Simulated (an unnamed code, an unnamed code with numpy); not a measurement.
# SrAlSiH: band edges against volume, part 4 of 4

Wanted: the band edges of SrAlSiH over a range of volumes. The cell was relaxed beforehand at this level; its volume lies 7.4 % under that of the starting entry.

unnamed code; DFT LDA, scalar-relativistic, plane waves, PAW.

So far, gap (eV): step 5 (curvature at the band edges, V/V0 1.06) 0.463; step 8 (V/V0 1.03) 0.414; step 11 (V/V0 0.97) 0.305.

### Step 15. Another volume, V/V0 0.9

The next volume of the series.

The cell differs from the one that the last finished run ended in (a 4.137 → 4.029 Å, b 4.137 → 4.029 Å, c 4.515 → 4.558 Å).

File input.yaml:

```yaml
crystal:
  lattice:
    - [4.0288905248, -2.75e-07, 0.0]
    - [-2.0144450243, 3.489121681, 0.0]
    - [0.0, 0.0, 4.5580950443]
  atoms:
    - { symbol: Sr, position: [0.0, 0.0, 0.006741392] }
    - { symbol: Al, position: [0.6666666667, 0.3333333333, 0.4664169455] }
    - { symbol: Si, position: [0.3333333333, 0.6666666667, 0.5551582536] }
    - { symbol: H, position: [0.6666666667, 0.3333333333, 0.0946834089] }
kpoints:
  mp_grid: { grid: [12, 12, 8] }
hamiltonian:
  xc: lda
scf:
  occupations: { method: gaussian, width: 0.02 }
output:
  forces: true
  stress: true
  eigenvalues: true
relax:
  adjacent_minimum: "off"
  f_tol: 0.001
  max_steps: 60
  cell: { stress_tol: 0.02, fix: [volume] }
```

Started as:

```console
> dft run input.yaml --threads 4 --pin off --max-ram 8192MiB --backend cpu --events-out ev --progress --plain --runs-dir out
```

Numbers of over 12 decimals in the logs are rounded to 6 here.

Output:

```text
[...]
Crystal: 4 atoms, lattice volume = 64.074 Å³
Basis set: ecut = 420 eV, 1263 PW (Γ)
Bands: 13, of which v1, the nominal top of the filled ones, is band 9 counted from 1 (8 counted from 0)
Symmetry: 6 space group operations
[...]
k-points: 131 of 1152 (time reversal used)
[...]
cell:  # Å, volume = 64.0745 Å³
    - [4.119651, -2.811613954907178e-7, 0]
    - [-2.059825, 3.567723, 0]
    - [0, 0, 4.359468]
  atoms:
    - { symbol: Sr, position: [-3.238150488543893e-17, -1.850371707600888e-17, 0.015187] }
    - { symbol: Al, position: [0.666667, 0.333333, 0.481741] }
    - { symbol: Si, position: [0.333333, 0.666667, 0.551066] }
    - { symbol: H, position: [0.666667, 0.333333, 0.075006] }
[key lines of the parts left out:]
SCF converged after 4 iterations
Free energy (F): -4583.334369 eV
Fermi energy:    8.884857 eV
P = ⅓ Tr σ = 6.1695 GPa (61.695 kbar)
```

The job ended after 38 s (4 threads of Arm Neoverse V1, shared host; peak memory 0.48 GiB).

The relaxation ends with a largest force component of 3.5e-5 eV/Å.

### Step 16. Band mesh and path, occupations Gaussian, smearing width 0.01 eV (run 2)

File input.yaml:

```yaml
crystal:
  lattice:
    - [4.119650991, -2.812e-07, 0.0]
    - [-2.059825252, 3.5677225535, 0.0]
    - [0.0, 0.0, 4.3594676581]
  atoms:
    - { symbol: Sr, position: [0.0, 0.0, 0.0151873048] }
    - { symbol: Al, position: [0.6666666667, 0.3333333333, 0.4817412248] }
    - { symbol: Si, position: [0.3333333333, 0.6666666667, 0.5510659152] }
    - { symbol: H, position: [0.6666666667, 0.3333333333, 0.0750055552] }
kpoints:
  mp_grid: { grid: [12, 12, 8] }
  band_path:
    path:
      - [[0.0, 0.0, 0.0], [0.5, 0.0, 0.0], [0.33333333, 0.33333333, 0.0], [0.0, 0.0, 0.0], [0.0, 0.0, 0.5], [0.5, 0.0, 0.5], [0.33333333, 0.33333333, 0.5], [0.0, 0.0, 0.5]]
      - [[0.5, 0.0, 0.5], [0.5, 0.0, 0.0]]
      - [[0.33333333, 0.33333333, 0.5], [0.33333333, 0.33333333, 0.0]]
    npoints: 8
hamiltonian:
  xc: lda
scf:
  occupations: { method: gaussian, width: 0.01 }
  n_extra_bands: 10
output:
  eigenvalues: true
  boltztrap: { nscf_kmesh: [12, 12, 10] }
checkpoint:
  read: start.run
  write: ck
  compress: false
  write_wavefunctions: false
  write_every: 100000
```

Output:

```text
[...]
Crystal: 4 atoms, lattice volume = 64.074 Å³
Basis set: ecut = 420 eV, 1203 PW (Γ)
Bands: 19, of which v1, the nominal top of the filled ones, is band 9 counted from 1 (8 counted from 0)
Symmetry: 6 space group operations
[...]
k-points: 131 of 1152 (time reversal used)
[...]
--- Band table (eV; the first three rows and the last of 131) ---
  k-point 0: bands = [... 5 lower, 4.3122, 7.1584, 7.1584, 7.3715, 9.6531, 11.2098, 11.2098, 13.1184, ... 6 higher]
  k-point 1: bands = [... 5 lower, 3.9750, 7.2325, 7.2325, 7.5807, 9.8716, 10.7643, 10.7643, 13.0144, ... 6 higher]
  k-point 2: bands = [... 5 lower, 3.2278, 7.4335, 7.4335, 8.0350, 10.1357, 10.1357, 10.4476, 11.9812, ... 6 higher]
  k-point 130: bands = [... 5 lower, 2.2246, 4.0843, 5.3823, 7.0381, 10.9163, 13.0203, 13.3595, 14.0483, ... 6 higher]
[key lines of the parts left out:]
SCF converged after 3 iterations
Free energy (F): -4583.334369 eV
Fermi energy:    8.886104 eV
```

Elapsed: 9.5 s, on 4 threads; peak memory 0.47 GiB.

### Step 17. Curvature at the band edges, V/V0 0.9

input.yaml, the sections that differ from step 16:

```yaml
kpoints:
  mp_grid: { grid: [12, 12, 8] }
output:
  eigenvalues: true
  eigenstates:
    kpoints:
      - [0.0, -0.539752749, 0.222778595]
      - [0.005245303, -0.5423754, 0.222778595]
      - [0.0, -0.535210184, 0.222778595]
      - [0.0, -0.539752749, 0.228329242]
      - [0.003708989, -0.538395165, 0.222778595]
      - [0.003708989, -0.544819322, 0.222778595]
      - [0.003708989, -0.541607243, 0.226703495]
      - [0.003708989, -0.541607243, 0.218853695]
      [... 204 more points cut here ...]
# crystal, hamiltonian, scf, checkpoint: as in step 16
```

Output:

```text
[...]
Crystal: 4 atoms, lattice volume = 64.074 Å³
Basis set: ecut = 420 eV, 1203 PW (Γ)
Bands: 19, of which v1, the nominal top of the filled ones, is band 9 counted from 1 (8 counted from 0)
Symmetry: 6 space group operations
[...]
k-points: 131 of 1152 (time reversal used)
[...]
--- Band table (eV; the first three rows and the last of 131) ---
  k-point 0: bands = [... 5 lower, 4.3122, 7.1584, 7.1584, 7.3715, 9.6531, 11.2098, 11.2098, 13.1184, ... 6 higher]
  k-point 1: bands = [... 5 lower, 3.9750, 7.2325, 7.2325, 7.5807, 9.8716, 10.7643, 10.7643, 13.0144, ... 6 higher]
  k-point 2: bands = [... 5 lower, 3.2278, 7.4335, 7.4335, 8.0350, 10.1357, 10.1357, 10.4476, 11.9812, ... 6 higher]
  k-point 130: bands = [... 5 lower, 2.2246, 4.0843, 5.3823, 7.0381, 10.9163, 13.0203, 13.3595, 14.0483, ... 6 higher]
[key lines of the parts left out:]
SCF converged after 3 iterations
Free energy (F): -4583.334369 eV
Fermi energy:    8.886104 eV
```

The job ended after 11 s (4 threads; peak memory 0.47 GiB).

At V/V0 = 0.9 the gap is 0.16 eV, from A to k = (0, 0.46, 0.22), against 0.24 eV (A to k = (0, 0.46, 0.21)) at 0.94.

### Step 18. Another volume, V/V0 0.85

The next volume of the series.

The cell differs from the one that the last finished run ended in (a 4.120 → 3.953 Å, b 4.120 → 3.953 Å, c 4.359 → 4.472 Å).

File input.yaml:

```yaml
crystal:
  lattice:
    - [3.9528555012, -2.698e-07, 0.0]
    - [-1.9764275169, 3.4232734164, 0.0]
    - [0.0, 0.0, 4.4720726363]
  atoms:
    - { symbol: Sr, position: [0.0, 0.0, 0.006741392] }
    - { symbol: Al, position: [0.6666666667, 0.3333333333, 0.4664169455] }
    - { symbol: Si, position: [0.3333333333, 0.6666666667, 0.5551582536] }
    - { symbol: H, position: [0.6666666667, 0.3333333333, 0.0946834089] }
kpoints:
  mp_grid: { grid: [12, 12, 8] }
hamiltonian:
  xc: lda
scf:
  occupations: { method: gaussian, width: 0.02 }
output:
  forces: true
  stress: true
  eigenvalues: true
relax:
  adjacent_minimum: "off"
  f_tol: 0.001
  max_steps: 60
  cell: { stress_tol: 0.02, fix: [volume] }
```

Output:

```text
[...]
Crystal: 4 atoms, lattice volume = 60.515 Å³
Basis set: ecut = 420 eV, 1179 PW (Γ)
Bands: 13, of which v1, the nominal top of the filled ones, is band 9 counted from 1 (8 counted from 0)
Symmetry: 6 space group operations
[...]
k-points: 131 of 1152 (time reversal used)
[...]
cell:  # Å, volume = 60.5148 Å³
    - [4.110592, -2.805940488203522e-7, 4.863849967798485e-18]
    - [-2.055296, 3.559877, -9.727699935596985e-18]
    - [5.502727779911621e-18, -9.531005597519567e-18, 4.135442]
  atoms:
[...]
- { symbol: Al, position: [0.666667, 0.333333, 0.501722] }
    - { symbol: Si, position: [0.333333, 0.666667, 0.542866] }
    - { symbol: H, position: [0.666667, 0.333333, 0.056338] }
[key lines of the parts left out:]
SCF converged after 4 iterations
Free energy (F): -4583.156057 eV
Fermi energy:    9.508078 eV
P = ⅓ Tr σ = 9.9056 GPa (99.056 kbar)
```

Elapsed: 48 s, on 4 threads; peak memory 0.47 GiB; 3.1 min of CPU time.

The relaxation ends with a largest force component of 1.1e-4 eV/Å.

### Step 19. Bands over the whole zone, occupations Fermi-Dirac, smearing width 0.025 eV

File input.yaml:

```yaml
crystal:
  lattice:
    - [4.1105920631, -2.806e-07, 0.0]
    - [-2.0552957885, 3.5598772915, 0.0]
    - [0.0, 0.0, 4.1354423188]
  atoms:
    - { symbol: Sr, position: [0.0, 0.0, 0.0220738546] }
    - { symbol: Al, position: [0.6666666667, 0.3333333333, 0.5017222909] }
    - { symbol: Si, position: [0.3333333333, 0.6666666667, 0.5428655229] }
    - { symbol: H, position: [0.6666666667, 0.3333333333, 0.0563383316] }
kpoints:
  mp_grid: { grid: [12, 12, 8] }
  band_path:
    path:
      - [[0.0, 0.0, 0.0], [0.5, 0.0, 0.0], [0.33333333, 0.33333333, 0.0], [0.0, 0.0, 0.0], [0.0, 0.0, 0.5], [0.5, 0.0, 0.5], [0.33333333, 0.33333333, 0.5], [0.0, 0.0, 0.5]]
      - [[0.5, 0.0, 0.5], [0.5, 0.0, 0.0]]
      - [[0.33333333, 0.33333333, 0.5], [0.33333333, 0.33333333, 0.0]]
    npoints: 8
hamiltonian:
  xc: lda
scf:
  occupations: { method: fermi_dirac, width: 0.025 }
  n_extra_bands: 10
output:
  eigenvalues: true
  boltztrap: { nscf_kmesh: [12, 12, 10] }
checkpoint:
  read: start.run
  write: ck
  compress: false
  write_wavefunctions: false
  write_every: 100000
```

Output:

```text
[...]
Crystal: 4 atoms, lattice volume = 60.515 Å³
Basis set: ecut = 420 eV, 1177 PW (Γ)
Bands: 19, of which v1, the nominal top of the filled ones, is band 9 counted from 1 (8 counted from 0)
Symmetry: 6 space group operations
[...]
k-points: 131 of 1152 (time reversal used)
[...]
--- Band table (eV; the first three rows and the last of 131) ---
  k-point 0: bands = [... 5 lower, 5.1039, 7.5063, 7.5063, 8.3241, 10.0537, 11.7929, 11.7929, 13.9449, ... 6 higher]
  k-point 1: bands = [... 5 lower, 4.7515, 7.5947, 7.5947, 8.4463, 10.3821, 11.2845, 11.2845, 13.9293, ... 6 higher]
  k-point 2: bands = [... 5 lower, 3.9326, 7.8369, 7.8369, 8.7925, 10.5684, 10.5684, 11.1946, 12.6963, ... 6 higher]
  k-point 130: bands = [... 5 lower, 2.8897, 4.4338, 6.1057, 7.6042, 11.6971, 13.6394, 13.9127, 14.7093, ... 6 higher]
[key lines of the parts left out:]
SCF converged after 3 iterations
Free energy (F): -4583.156101 eV
Fermi energy:    9.505094 eV
```

Run time: 10 s. Hardware: 4 threads; peak memory 0.47 GiB; 39 s of CPU time.

### Step 20. The series

This step: DFT LDA, scalar-relativistic, plane waves, PAW (unnamed code with numpy post-processing).

Series, by row:

```
V/V0  pressure (GPa)  gap (eV)  VBM      CBM  electron conductivity mass (m_e)  hole conductivity mass (m_e)
1.06           -2.73    0.4634    A  general                             0.242                         0.673
1.03           -1.45    0.4145    A  general                             0.242                         0.502
0.97            1.63    0.3048    A  general                             0.237                         0.317
0.94            3.46    0.2449    A  general                             0.234                         0.271
 0.9            6.17    0.1624    A  general                              0.23                         0.211
0.85            9.91   -0.0694    -        -                                 -                             -
```

Gap against pressure:

```
pressure (GPa)  gap (eV)
         -2.73     0.463
         -1.45     0.414
          1.63     0.305
          3.46     0.245
          6.17     0.162
          9.91   -0.0694
```

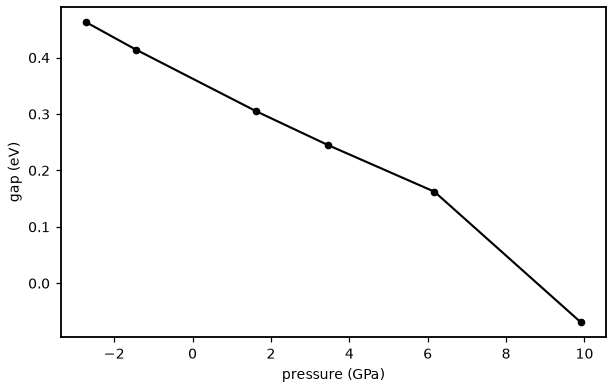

Gap against pressure.

### Step 21. Summary of results

- V/V0, first and last: 1.06 and 0.85
- pressure (GPa), first and last: -2.73 and 9.91
- gap (eV), first and last: 0.4634 and -0.0694

**Reading.** A parabola through the 4 points from -2.7 to 3.5 GPa with the conduction minimum at a point off the standard path gives a gap of 0.36 eV and a slope of -36 meV/GPa at zero pressure. The gap closes under compression. A real crystal may change phase within this range. Semilocal functionals usually give gaps that are too small, and light masses that are too light along with them. Spin–orbit coupling is left out, which can shift and split bands of the heavier elements.

[Launcher and loader lines and one remark on files are left out of these logs.]

[Logs are printed without paths, hosts, clocks, repeated set-up lines and the standing remarks that a program may print on its own settings, such as how far it seeks lower states.]

[Hosts, paths, dates, database ids (printed as entryN), source tags and the programs' standing remarks are cut or masked in the printed files.]
